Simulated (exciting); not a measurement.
Two BSE runs for the S K edge of GaS, space group R-3m. Run A: exciting, all-electron LAPW+lo, LDA, exchange and screened direct term (singlet BSE), 3×3×3 shifted k points, 31 conduction bands, |G+q| up to 3 bohr⁻¹, full RPA screening with nempty = 60, Lorentzian half width 0.45 eV. Run B differs in one setting: k mesh, kernel cutoff, basis, band set, screening or width.

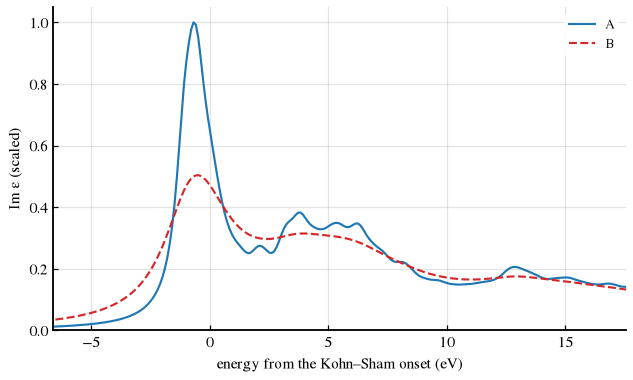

Energy from the Kohn–Sham onset, core level to the lowest empty state found on the meshes used; one zero for both, scaled to A's maximum.

Q: Which is the likeliest?

The half width (eV) from 0.45 to 1.35. The spectrum differs from run A by 32 % r.m.s. The highest maximum lies at -0.5 eV (0.50), against -0.7 eV (1.00). Only the width of each line changes; the area stays. A table step wider than the lines misses their tops. Other settings could leave a like mark; this is the change that was made.

Measured cost of this study's runs, whether or not they are used above (exciting, LDA, LAPW, GaS, 4 atoms, k-mesh 3×3×3), on shared hosts:

| run | empty bands | hardware | runs | wall time |
| --- | --- | --- | --- | --- |
| SCF | – | 4 MPI ranks of Arm Neoverse V2 | 2 | 27 to 30 s each |
| core-level BSE | 31 | 4 MPI ranks of Arm Neoverse V2 | 1 | 12 min |
| core-level BSE, from stored matrix elements | 31 | 4 threads of Arm Neoverse V2 | 1 | 6 s |

Each time is that of one step. Some steps read the files of earlier runs, which need not all be listed here.

[Hosts, paths, dates, database ids (printed as entryN), source tags and the programs' standing remarks are cut or masked in the printed files.]
